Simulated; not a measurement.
## Charge state +2 of B_i (void) in AlN (P6_3mc)

Aim: the structure, spin and electronic states of B_i (void) in AlN (P6_3mc) with charge +2. The model is a cell of 72 host atoms with 1 B put in.

Method: plane-wave PAW DFT, r2SCAN; relaxation and single points of a defect supercell at fixed charge in a uniform background.

**1. The starting structure**

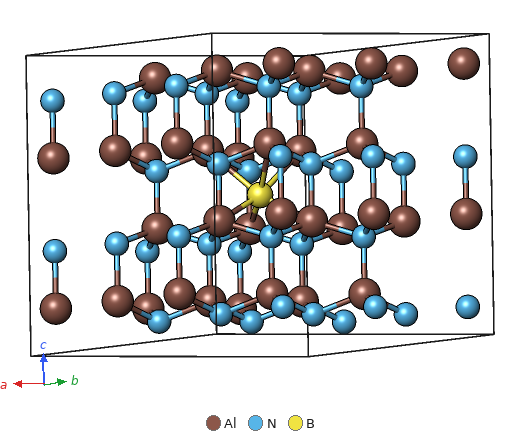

The cell as given, from a free direction (aluminium brown, nitrogen blue, boron yellow). Bonds to atoms that aren't drawn are left out.

The cell holds 73 atoms: 36 Al, 36 N and 1 B. Its edges and angles: a = 9.320 Å, b = 9.320 Å, c = 9.956 Å, α = 90.0°, β = 90.0°, γ = 120.0°. It derives from AlN (space group P6_3mc). Nearest the centre at fractional (0.667, 0.667, 0.345): B73 at 0.00 Å, Al65 at 2.03 Å, N67 at 2.03 Å, Al41 at 2.03 Å, N43 at 2.03 Å, N35 at 2.03 Å, Al33 at 2.03 Å, Al66 at 2.36 Å. The cell carries charge +2.

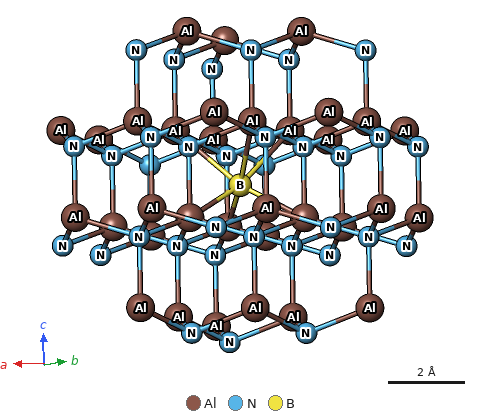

The atoms within 5 Å of the centre.

As a file:

```xyz
73
Lattice="9.3196 0.0000 0.0000 -4.6598 8.0710 0.0000 0.0000 0.0000 9.9565" Properties=species:S:1:pos:R:3 pbc="T T T"
Al    1.5533    0.8968    2.4852
Al    0.0000    1.7936    4.9743
N     1.5533    0.8968    4.3848
N     0.0000    1.7936    1.8957
Al    1.5533    0.8968    7.4634
Al    0.0000    1.7936    9.9525
N     1.5533    0.8968    9.3631
N     0.0000    1.7936    6.8739
Al    0.0000    3.5871    2.4852
Al   -1.5533    4.4839    4.9743
N     0.0000    3.5871    4.3848
N    -1.5533    4.4839    1.8957
Al    0.0000    3.5871    7.4634
Al   -1.5533    4.4839    9.9525
N     0.0000    3.5871    9.3631
N    -1.5533    4.4839    6.8739
Al   -1.5533    6.2774    2.4852
Al   -3.1065    7.1742    4.9743
N    -1.5533    6.2774    4.3848
N    -3.1065    7.1742    1.8957
Al   -1.5533    6.2774    7.4634
Al   -3.1065    7.1742    9.9525
N    -1.5533    6.2774    9.3631
N    -3.1065    7.1742    6.8739
Al    4.6598    0.8968    2.4852
Al    3.1065    1.7936    4.9743
N     4.6598    0.8968    4.3848
N     3.1065    1.7936    1.8957
Al    4.6598    0.8968    7.4634
Al    3.1065    1.7936    9.9525
N     4.6598    0.8968    9.3631
N     3.1065    1.7936    6.8739
Al    3.1065    3.5871    2.4852
Al    1.5533    4.4839    4.9743
N     3.1065    3.5871    4.3848
N     1.5533    4.4839    1.8957
Al    3.1065    3.5871    7.4634
Al    1.5533    4.4839    9.9525
N     3.1065    3.5871    9.3631
N     1.5533    4.4839    6.8739
Al    1.5533    6.2774    2.4852
Al    0.0000    7.1742    4.9743
N     1.5533    6.2774    4.3848
N     0.0000    7.1742    1.8957
Al    1.5533    6.2774    7.4634
Al    0.0000    7.1742    9.9525
N     1.5533    6.2774    9.3631
N     0.0000    7.1742    6.8739
Al    7.7663    0.8968    2.4852
Al    6.2130    1.7936    4.9743
N     7.7663    0.8968    4.3848
N     6.2130    1.7936    1.8957
Al    7.7663    0.8968    7.4634
Al    6.2130    1.7936    9.9525
N     7.7663    0.8968    9.3631
N     6.2130    1.7936    6.8739
Al    6.2130    3.5871    2.4852
Al    4.6598    4.4839    4.9743
N     6.2130    3.5871    4.3848
N     4.6598    4.4839    1.8957
Al    6.2130    3.5871    7.4634
Al    4.6598    4.4839    9.9525
N     6.2130    3.5871    9.3631
N     4.6598    4.4839    6.8739
Al    4.6598    6.2774    2.4852
Al    3.1065    7.1742    4.9743
N     4.6598    6.2774    4.3848
N     3.1065    7.1742    1.8957
Al    4.6598    6.2774    7.4634
Al    3.1065    7.1742    9.9525
N     4.6598    6.2774    9.3631
N     3.1065    7.1742    6.8739
B     3.1065    5.3807    3.4350
```

Screening for the image-charge correction: ε∞ = (4.49, 4.49, 4.72), ε0 = (8.15, 8.15, 9.65), computed on the host (DFPT, PBEsol, on the r2SCAN cell), and a cell off the functional's own equilibrium shifts the ionic part.

The cell's shortest repeat is 9.3 Å.

Spin is on, and the cell's moment is fixed at 1 μB.

**2. Geometry, r2SCAN**

Each atom starts 0.05 Å or so off its site in a random direction: a symmetric start keeps its symmetry, and would miss off-centre moves and Jahn–Teller distortions. Forces are taken at one point at (¼, ¼, ¼). The cell holds 2 electrons fewer than the neutral one, with a uniform background that keeps it neutral on the whole. The electron count is odd, so at least one spin is unpaired; this run locks the moment at 1 μB.

The input, qp2_M1.relax/input.yaml:

```yaml
crystal:
  lattice:
    - [3.10652185, 3.0e-08, 0.0]
    - [-1.55326095, 2.69032682, 0.0]
    - [0.0, 0.0, 4.97823886]
  atoms:
    - { symbol: Al, position: [0.66666667, 0.33333333, 0.49920333] }
    - { symbol: Al, position: [0.33333333, 0.66666667, 0.99920333] }
    - { symbol: "N", position: [0.66666667, 0.33333333, 0.88079667] }
    - { symbol: "N", position: [0.33333333, 0.66666667, 0.38079667] }
  supercell: [3, 3, 2]
  defects:
    - { interstitial: { symbol: B, position: [0.666667, 0.666667, 0.345] } }
total_charge: 2
basis:
  ecutwfc: 500
  xc_grid: 2
hamiltonian:
  xc: r2scan
  pseudopotentials: { kind: paw, paw: { folder: soft_1 } }
kpoints:
  mp_grid: { grid: [1, 1, 1], shift: [0.25, 0.25, 0.25] }
magnetization:
  spin_polarized: true
  initial_magnetization: 1
  spin_locking: { lock_magnetization: hard }
scf:
  occupations: { method: fixed }
  max_iter: 60
output:
  forces: true
  charged_corrections: { epsilon: [4.49, 4.49, 4.72], static_epsilon: [8.15, 8.15, 9.65] }
relax:
  f_tol: 0.02
  max_steps: 80
  random_displacement: { amplitude: 0.05, seed: 1225 }
checkpoint:
  write: "../qp2_M1.relax.run"
  compress: false
  write_wavefunctions: true
  write_every: 100000
```

The run is started by

```sh
$ dft run input.yaml --threads 4 --pin off --max-ram 7536MiB --backend cpu --events-out ev --progress --plain --runs-dir out
```

Numbers of over 12 decimals in the logs are rounded to 6 here.

The log of the run:

```text
[... repeated set-up lines and file paths are left out, and long positions are rounded to six places ...]
Warning: This run holds its total moment fixed (magnetization.spin_locking.lock_magnetization: hard) and mixes its density by anderson or broyden (scf.mixing.algorithm, typed or taken by auto). [...]
Engine: dft, aarch64-unknown-linux-gnu
Pseudopotentials: kind: paw
Pseudopotential: Al, paw, valence charge 3, recommended cutoff 500 eV (meta_gga), soft_1/Al.paw
Pseudopotential: N, paw, valence charge 5, recommended cutoff 500 eV (meta_gga), soft_1/N.paw
Pseudopotential: B, paw, valence charge 3, recommended cutoff 500 eV (meta_gga), soft_1/B.paw
Functional definition: r2SCAN
  parameter k0 = 0.174
  parameter k1 = 0.065
  parameter a1 = 4.9479
  exchange = r2scan_x(k0 = k0, k1 = k1, a1 = a1)
  correlation = r2scan_c
Crystal: 73 atoms, lattice volume = 748.907 Å³
Basis set: ecut = 500 eV, 18913 PW (Γ), exchange–correlation on 144×144×150 points (8 copies of the dense FFT grid, shifted against one another)
Bands: 218, of which v1, the nominal top of the filled ones, is band 145 counted from 1 (144 counted from 0)
Symmetry: 1 space group operations
k-points: 1
Non-local potential: Al, projectors of the file, l = 0: 2, l = 1: 2, l = 2: 1
Non-local potential: N, projectors of the file, l = 0: 2, l = 1: 2, l = 2: 1
Non-local potential: B, projectors of the file, l = 0: 2, l = 1: 2, l = 2: 1
PAW form: soft (Blöchl's): semilocal exchange-correlation on the pseudo side does not see the compensation charge
PAW frozen core: Al, regenerated for the run's functional (the file was generated under x = pbe(κ = 0.804, μ = 0.219515), c = pbe(β = 0.066725))
PAW frozen core: N, regenerated for the run's functional (the file was generated under x = pbe(κ = 0.804, μ = 0.219515), c = pbe(β = 0.066725))
PAW frozen core: B, regenerated for the run's functional (the file was generated under x = pbe(κ = 0.804, μ = 0.219515), c = pbe(β = 0.066725))
PAW one-centre angular grid: Al, 302 points (default); XC on 160 Gauss nodes
PAW one-centre angular grid: N, 302 points (default); XC on 160 Gauss nodes
PAW one-centre angular grid: B, 302 points (default); XC on 223 of its mesh's 2233 points in the sphere
Initial density: superposition of atomic densities (chi_scale 0.1, normalization cell, long waves kept (reshape's long-wave potential 0.04 eV rms))
Starting moments: Σ|m| = 1 μB on 73 of 73 sites
Initial wavefunctions: pseudopotential atomic-orbital guess
Functional: x = r2scan, c = r2scan; τ floored in thin density (d = 2e-4 eV/Å³)
SCF iter   1: F=—  HF=-33631.967467 eV  |F-HF|=—  |Δ(HF+E_count)|=         —  Δρ=7.07e-2 (↑7.06e-2 ↓7.07e-2)  dr2=1.84e2  dr2_τ=5.05e0  dr2_m=1.40e-1  M=1.000 μB ∫|m|=1.011 μB  β_m=1.20  ethr=3.10e-3  ⟨swp⟩=6.0  Hψ=1492  notcnv=0  defer=142
preconditioner: auto → Resta (q_TF=auto, 2.328 Å⁻¹)  ε∞=3.3  [insulator: Δε(μ)=2.274 eV  Ē_g=15.169 eV  n_scr=156 (ndim 8)  ℏωp=23.1 eV  f_vac=0.000  ε∞_Penn≈3.3]
spin=Collinear: Resta preconditioning applied to the charge; magnetization (m = ρ↑ − ρ↓) channel mixes plain (no charge-response kernel on spin).
SCF iter   2: F=—  HF=-33594.477444 eV  |F-HF|=—  |Δ(HF+E_count)|=    3.75e1  Δρ=3.59e-2 (↑3.59e-2 ↓3.57e-2)  dr2=4.82e1  dr2_τ=4.25e-1  dr2_m=3.17e-3  M=1.000 μB ∫|m|=1.120 μB  β_m=1.20  ethr=3.10e-3  ⟨swp⟩=3.0  Hψ=754  notcnv=0  defer=142  κ⁻¹=1.0e0(r=1)
SCF iter   3: F=—  HF=-33589.359219 eV  |F-HF|=—  |Δ(HF+E_count)|=    5.12e0  Δρ=1.79e-2 (↑1.79e-2 ↓1.79e-2)  dr2=6.22e0  dr2_τ=6.15e-2  dr2_m=1.91e-3  M=1.000 μB ∫|m|=1.158 μB  β_m=1.20  ethr=3.10e-3  ⟨swp⟩=2.0  Hψ=750  notcnv=0  defer=140  κ⁻¹=5.8e-2(r=2)
SCF iter   4: F=—  HF=-33589.939474 eV  |F-HF|=—  |Δ(HF+E_count)|=   5.80e-1  Δρ=1.19e-2 (↑1.19e-2 ↓1.19e-2)  dr2=2.25e0  dr2_τ=3.06e-2  dr2_m=4.01e-4  M=1.000 μB ∫|m|=1.148 μB  β_m=1.20  ethr=2.15e-3  ⟨swp⟩=2.0  Hψ=456  notcnv=0  defer=143  κ⁻¹=6.5e-3(r=3)
SCF iter   5: F=—  HF=-33590.105722 eV  |F-HF|=—  |Δ(HF+E_count)|=   1.66e-1  Δρ=1.71e-3 (↑1.59e-3 ↓1.71e-3)  dr2=6.51e-2  dr2_τ=1.10e-3  dr2_m=6.14e-4  M=1.000 μB ∫|m|=1.132 μB  β_m=1.20  ethr=7.77e-4  ⟨swp⟩=2.5  Hψ=523  notcnv=0  defer=142  κ⁻¹=1.0e-4(r=4)
SCF iter   6: F=—  HF=-33590.107015 eV  |F-HF|=—  |Δ(HF+E_count)|=   1.29e-3  Δρ=7.89e-4 (↑7.89e-4 ↓7.39e-4)  dr2=1.19e-2  dr2_τ=2.02e-4  dr2_m=3.16e-4  M=1.000 μB ∫|m|=1.134 μB  β_m=1.20  ethr=2.25e-5  ⟨swp⟩=3.0  Hψ=635  notcnv=0  defer=143  κ⁻¹=6.6e-5(r=5)
SCF iter   7: F=—  HF=-33590.109741 eV  |F-HF|=—  |Δ(HF+E_count)|=   2.73e-3  Δρ=4.03e-4 (↑4.00e-4 ↓4.03e-4)  dr2=2.59e-3  dr2_τ=4.31e-5  dr2_m=2.78e-5  M=1.000 μB ∫|m|=1.133 μB  β_m=1.20  ethr=4.13e-6  ⟨swp⟩=2.5  Hψ=523  notcnv=0  defer=143  κ⁻¹=1.5e-5(r=6)
SCF iter   8: F=—  HF=-33590.109629 eV  |F-HF|=—  |Δ(HF+E_count)|=   1.12e-4  Δρ=2.41e-4 (↑2.41e-4 ↓2.41e-4)  dr2=9.58e-4  dr2_τ=1.59e-5  dr2_m=4.10e-6  M=1.000 μB ∫|m|=1.133 μB  β_m=1.20  ethr=8.95e-7  ⟨swp⟩=2.0  Hψ=591  notcnv=0  defer=143  κ⁻¹=4.0e-6(r=7)
SCF iter   9: F=—  HF=-33590.109909 eV  |F-HF|=—  |Δ(HF+E_count)|=   2.80e-4  Δρ=5.93e-5 (↑5.56e-5 ↓5.93e-5)  dr2=8.96e-5  dr2_τ=2.12e-6  dr2_m=7.55e-7  M=1.000 μB ∫|m|=1.133 μB  β_m=1.20  ethr=3.32e-7  ⟨swp⟩=2.5  Hψ=568  notcnv=0  defer=143  κ⁻¹=2.4e-7(r=8)
SCF iter  10: F=—  HF=-33590.109904 eV  |F-HF|=—  |Δ(HF+E_count)|=   4.76e-6  Δρ=2.83e-5 (↑2.74e-5 ↓2.83e-5)  dr2=1.46e-5  dr2_τ=3.10e-7  dr2_m=1.22e-7  M=1.000 μB ∫|m|=1.133 μB  β_m=1.20  ethr=3.10e-8  ⟨swp⟩=2.0  Hψ=566  notcnv=0  defer=143  κ⁻¹=3.4e-7(r=8)
SCF iter  11: F=-33590.109899 eV  HF=-33590.109901 eV  |F-HF|=1.94e-6  |Δ(HF+E_count)|=   3.30e-6  Δρ=1.62e-5 (↑1.53e-5 ↓1.62e-5)  dr2=3.57e-6  dr2_τ=1.12e-7  dr2_m=3.68e-8  M=1.000 μB ∫|m|=1.133 μB  ethr=3.46e-9  ⟨swp⟩=3.0  Hψ=1019  notcnv=0
SCF 1 converged in 11 iterations: F = -33590.109899 eV  dr2 = 3.57e-6
  greatest PAW one-centre occupation: 0.811 electrons in one spin orbital (limit 2), on the N atom at site 66 (counted from 0), in its partial waves of l = 0
relax step   1: F+E_penalty+E_count = -33590.10989895 eV  Δ(F+E_penalty+E_count) = +0.000e0 eV  max|allowed force component| = 4.476e0 eV/Å  Δτ_max = 0.0000 Å  (11 SCF iters, dr2 threshold 1.00e-5 eV, accepted)
[... the SCF cycles and remarks between the steps are left out from here to the last step ...]
relax step   2: F+E_penalty+E_count = -33593.43571972 eV  Δ(F+E_penalty+E_count) = -3.326e0 eV  max|allowed force component| = 4.045e0 eV/Å  Δτ_max = 0.0906 Å  (8 SCF iters, dr2 threshold 1.00e-4 eV, accepted)
[...]
SCF iter   1: F=—  HF=-33596.795283 eV  |F-HF|=—  |Δ(HF+E_count)|=         —  Δρ=1.09e-4 (↑1.09e-4 ↓9.94e-5)  dr2=4.59e-4  dr2_τ=2.83e-4  dr2_m=2.92e-6  M=1.000 μB ∫|m|=1.120 μB  β_m=1.20  ethr=1.46e-6  ⟨swp⟩=4.0  Hψ=845  notcnv=0  defer=143
SCF iter   2: F=—  HF=-33596.795226 eV  |F-HF|=—  |Δ(HF+E_count)|=   5.67e-5  Δρ=7.35e-5 (↑7.35e-5 ↓7.27e-5)  dr2=2.11e-4  dr2_τ=5.08e-7  dr2_m=1.50e-7  M=1.000 μB ∫|m|=1.120 μB  β_m=1.20  ethr=1.59e-7  ⟨swp⟩=2.0  Hψ=637  notcnv=0  defer=138  κ⁻¹=1.0e0(r=1)
SCF iter   3: F=—  HF=-33596.795174 eV  |F-HF|=—  |Δ(HF+E_count)|=   5.21e-5  Δρ=3.47e-5 (↑3.47e-5 ↓3.45e-5)  dr2=3.86e-5  dr2_τ=1.55e-7  dr2_m=3.12e-8  M=1.000 μB ∫|m|=1.121 μB  β_m=1.20  ethr=7.31e-8  ⟨swp⟩=2.0  Hψ=503  notcnv=0  defer=138  κ⁻¹=1.8e-1(r=2)
SCF iter   4: F=—  HF=-33596.794652 eV  |F-HF|=—  |Δ(HF+E_count)|=   5.22e-4  Δρ=1.46e-5 (↑1.40e-5 ↓1.46e-5)  dr2=5.11e-6  dr2_τ=3.41e-8  dr2_m=9.20e-9  M=1.000 μB ∫|m|=1.121 μB  β_m=1.20  ethr=1.34e-8  ⟨swp⟩=2.0  Hψ=584  notcnv=0  defer=138  κ⁻¹=4.1e-3(r=3)
SCF iter   5: F=—  HF=-33596.794652 eV  |F-HF|=—  |Δ(HF+E_count)|=   5.82e-8  Δρ=5.89e-6 (↑5.89e-6 ↓5.57e-6)  dr2=6.95e-7  dr2_τ=5.59e-9  dr2_m=6.77e-9  M=1.000 μB ∫|m|=1.121 μB  β_m=1.20  ethr=1.77e-9  ⟨swp⟩=2.0  Hψ=584  notcnv=0  defer=138  κ⁻¹=4.8e-4(r=4)
SCF iter   6: F=—  HF=-33596.794652 eV  |F-HF|=—  |Δ(HF+E_count)|=   7.84e-8  Δρ=2.60e-6 (↑2.58e-6 ↓2.60e-6)  dr2=1.32e-7  dr2_τ=1.32e-9  dr2_m=2.90e-9  M=1.000 μB ∫|m|=1.121 μB  β_m=1.20  ethr=2.40e-10  ⟨swp⟩=2.0  Hψ=511  notcnv=0  defer=138  κ⁻¹=2.8e-4(r=5)
SCF iter   7: F=-33596.794652 eV  HF=-33596.794652 eV  |F-HF|=5.55e-9  |Δ(HF+E_count)|=   3.94e-8  Δρ=9.44e-7 (↑8.98e-7 ↓9.44e-7)  dr2=1.77e-8  dr2_τ=1.81e-10  dr2_m=2.38e-10  M=1.000 μB ∫|m|=1.121 μB  ethr=3.46e-11  ⟨swp⟩=3.0  Hψ=1022  notcnv=0
SCF 8 converged in 7 iterations: F = -33596.794652 eV  dr2 = 1.77e-8
relax step   8: F+E_penalty+E_count = -33596.79465199 eV  Δ(F+E_penalty+E_count) = -5.353e-4 eV  max|allowed force component| = 9.982e-3 eV/Å  Δτ_max = 0.0037 Å  (7 SCF iters, accepted)
NSCF: frozen V_eff on 1 k-points
the band table was solved once a step of the walk had ended and its energy, with any forces and stress, was formed, with the checks that follow a solve (2437 applications of the Hamiltonian). They found nothing against the state; [...]
iter 1 solved again at ethr=6.14e-12 eV; its pass at ethr=3.10e-3 eV (dr2=1.77e-8 eV) is discarded
SCF iter   1: F=—  HF=-33596.794652 eV  |F-HF|=—  |Δ(HF+E_count)|=         —  Δρ=9.45e-7 (↑8.99e-7 ↓9.45e-7)  dr2=1.78e-8  dr2_τ=1.81e-10  dr2_m=2.39e-10  M=1.000 μB ∫|m|=1.121 μB  β_m=1.20  ethr=6.14e-12  ⟨swp⟩=1.0  Hψ=1212  notcnv=0
SCF iter   2: F=-33596.794652 eV  HF=-33596.794652 eV  |F-HF|=3.84e-9  |Δ(HF+E_count)|=   4.38e-9  Δρ=6.72e-7 (↑6.72e-7 ↓6.69e-7)  dr2=9.50e-9  dr2_τ=8.18e-11  dr2_m=1.25e-11  M=1.000 μB ∫|m|=1.121 μB  ethr=6.14e-12  ⟨swp⟩=3.0  Hψ=735  notcnv=0
SCF 9 converged in 2 iterations: F = -33596.794652 eV  dr2 = 9.50e-9
NSCF: frozen V_eff on 1 k-points
the band table was solved once a step of the walk had ended and its energy, with any forces and stress, was formed, with the checks that follow a solve (1585 applications of the Hamiltonian). They found nothing against the state; [...]
SCF converged after 2 iterations
Stability not checked: this state was not tested for a lower state beside it, because the mixer in use, unlike msr1, does not test its closes by its own steps (another_mixer; see scf.mixing.algorithm and scf.lower_state_search)
Magnetization: 1.0000 μB (145.0000 up, 144.0000 down)
Absolute magnetization: 1.1243 μB (∫|ρ↑−ρ↓|, with the PAW one-centre terms)
Spin contamination: 0.0045 ħ² per cell (⟨S²⟩ above its minimum at these occupations)
Per-site moments (μB) at R_I (Å): [(-4.605916244658418e-5, 0.771332), (-1.957880310985823e-5, 0.775232), (-0.00051449, 0.777658), [... 70 left out ...]
Free energy (F): -33596.794652 eV
Harris-Foulkes:  -33596.794652 eV  (|F-HF|=3.84e-9)
Internal energy: -33596.794652 eV  (E = F + TS)
E sigma→0 (E₀):  -33596.794652 eV
Fermi energy:    9.017717 (↑ 9.017717, ↓ 6.801478) eV
--- Per-component energies (eV) ---
  E_band       = 422.059107
  E_kinetic    = 5708.081615
  E_local      = -7664.721855  (includes V_loc(G=0)·N_el)
  E_nonlocal   = 1573.565335
  E_hartree    = 2863.444596
  E_xc         = -3482.199046
  E_vxc        = -4263.158871  (∫ρ·V_xc dr)
  E_paw        = -21856.778984  (= ΣΔE_a)
  E_vpaw       = -886.118902  (= ΣTr[D̂ρ^β])
  E_aug_tail   = 0.000390  (compensation charges beyond the density's cutoff)
  E_vtau       = 227.521451  (kinetic-family band-sum trace: ∫τ·v_τ [+ j·A + Jᵃ·Aᵃ] dr)
  E_ewald      = -10734.940037
  E_core_change = -3.246667  (= ΣΔE_core)
  E_smearing   = -0.000000  (= −TS)
  E_closure    = -0.000000  (closes the sum)
  E_deformation_potential = 34.845791  (in the stress; not in F)
  Σ components = -33596.794652   (vs F -33596.794652, Δ=0.00e0)
--- Forces (eV/Å), atoms counted from 1 ---
  atom   1  Al    -0.00051550     0.00059430     0.00016882
  atom   2  Al    -0.00034586    -0.00193935    -0.00271233
  [... 30 atoms left out ...]
  atom  33  Al    -0.00206588     0.00083244    -0.00127877
  [... 1 atom left out ...]
  atom  35  N     -0.00069213     0.00137111    -0.00356814
  [... 5 atoms left out ...]
  atom  41  Al    -0.00165314     0.00358048     0.00437945
  [... 1 atom left out ...]
  atom  43  N      0.00999382    -0.00280792    -0.00617202
  [... 16 atoms left out ...]
  atom  60  N     -0.00157108    -0.00158698    -0.00197270
  [... 4 atoms left out ...]
  atom  65  Al    -0.00008111     0.00529581     0.00246902
  atom  66  Al    -0.00316903     0.00053365     0.00142972
  atom  67  N     -0.00544040     0.00062364    -0.00606560
  atom  68  N      0.00061135    -0.00227283    -0.00284099
  [... 4 atoms left out ...]
  atom  73  B     -0.00219861     0.00390477     0.00416857
  max |Σ_I F_I| component: 4.93e-2 eV/Å
--- Charged-cell corrections in eV (Makov–Payne, q = +2.000 e, ε = [8.150, 8.150, 9.650]) ---
  F (periodic)     = -33596.794652  (uncorrected; the corrections below are reported, never added to it)
  E_corr1          = +1.051110  (monopole, q²α_M/2ε̄L, of the cell on which ε is isotropic)
  F Makov-Payne    = -33595.743542  (F + E_corr1; no measured alignment; for a localised charge, not one spread in a band: unchecked)
  no potential alignment in this run, which stands beside a crystal: run the host's input off dft write-host-input, and read the two finished runs by dft place-levels (neither reads a slab, a wire or a sheet, whose cell leaves a vacuum)
--- Band table (eV) ---
  k-point 0 ↑: bands = ["-10.3739", "-8.7429", "-8.6464", "-8.3473", [... 210 left out ...] "17.9209", "17.9685", "18.1990", "18.2549"]
  k-point 0 ↓: bands = ["-10.2363", "-8.7050", "-8.5968", "-8.3254", [... 210 left out ...] "17.9468", "17.9967", "18.2288", "18.3052"]
--- Relaxed structure (8 steps of the walk, 8 accepted, 0 SCFs on fresh bases) ---
  F+E_penalty+E_count = -33596.79465199 eV   max|allowed force component| = 9.982e-3 eV/Å
  atoms:
    - { symbol: Al, position: [0.221329, 0.111231, 0.247294] }
    - { symbol: Al, position: [0.110067, 0.222489, 0.499772] }
    [... 30 atoms left out ...]
    - { symbol: Al, position: [0.557806, 0.449218, 0.237455] }
    [... 1 atom left out ...]
    - { symbol: N, position: [0.569271, 0.472300, 0.438198] }
    [... 5 atoms left out ...]
    - { symbol: Al, position: [0.557842, 0.774636, 0.237290] }
    [... 1 atom left out ...]
    - { symbol: N, position: [0.568901, 0.763567, 0.438122] }
    [... 16 atoms left out ...]
    - { symbol: N, position: [0.779894, 0.552714, 0.184849] }
    [... 4 atoms left out ...]
    - { symbol: Al, position: [0.883297, 0.774751, 0.237456] }
    - { symbol: Al, position: [0.787029, 0.907275, 0.512774] }
    - { symbol: N, position: [0.860239, 0.763287, 0.438255] }
    - { symbol: N, position: [0.779999, 0.893127, 0.184659] }
    [... 4 atoms left out ...]
    - { symbol: B, position: [0.665982, 0.666525, 0.401135] }
```

Run time: 3.9 min. Hardware: 4 threads of Arm Neoverse V1, shared host; peak memory 2.7 GiB.

[end of part 1 of 2]

[Logs are printed without paths, hosts, clocks, repeated set-up lines and the standing remarks that a program may print on its own settings, such as how far it seeks lower states.]

[Hosts, paths, dates, database ids (printed as entryN), source tags and the programs' standing remarks are cut or masked in the printed files.]

[A defect's name tells the site on which it was built; relaxed atoms can leave that site.]

[For some hosts the program warned that the k-mesh of the response run may be too coarse for force constants and the static dielectric constant; such warnings are not shown here.]
